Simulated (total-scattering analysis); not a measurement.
# From S(Q) to G(r): range and window, shown on amorphous ZnSe

Amorphous ZnSe at 300 K, in a periodic box of 1000 atoms; classical molecular dynamics, Stillinger-Weber II-VI potential (Zhou et al., Phys. Rev. B 88, 085309 (2013)). The density is 4.92 g/cm³. All curves are averages over 8.0 ps. How it was made: 1000 atoms placed at random at 5.1 g/cm³, melted at 2600 K for 8 ps, cooled at 100 K/ps. So fast a quench leaves no time for crystals.

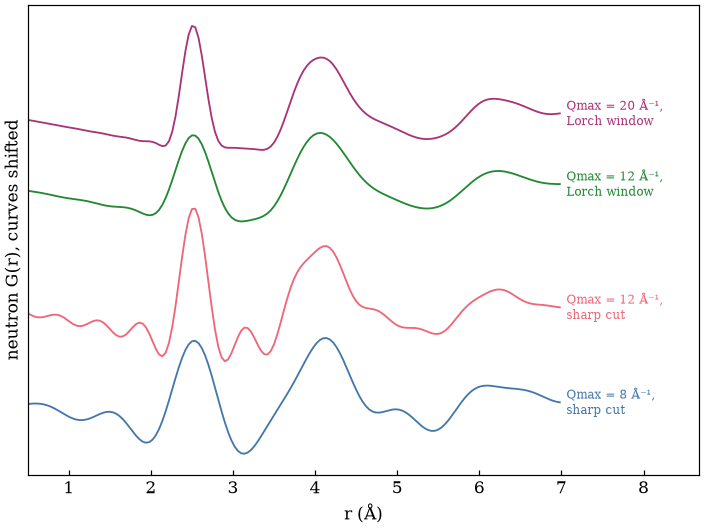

G(r) is the sine transform of Q(S(Q) − 1), and S(Q) is only known up to some Qmax. With a sharp cut and a larger Qmax narrow peaks get sharper: the one at 2.54 Å rises from 2.0 Å⁻² at 8 Å⁻¹ to 3.3 Å⁻² at 12 Å⁻¹. A sharp cut also leaves ripples where there are no pairs, well below the first peak at 2.52 Å. A Lorch window, which fades S(Q) − 1 out towards Qmax, takes most of them away and widens the peaks in return.

Values given without a source come from calculations.

The run (LAMMPS, dynamics of 71200 steps in all, ZnSe, 1000 atoms) took 1.7 min on 1 thread of Intel Xeon Gold 6455B (Sapphire Rapids), shared host.
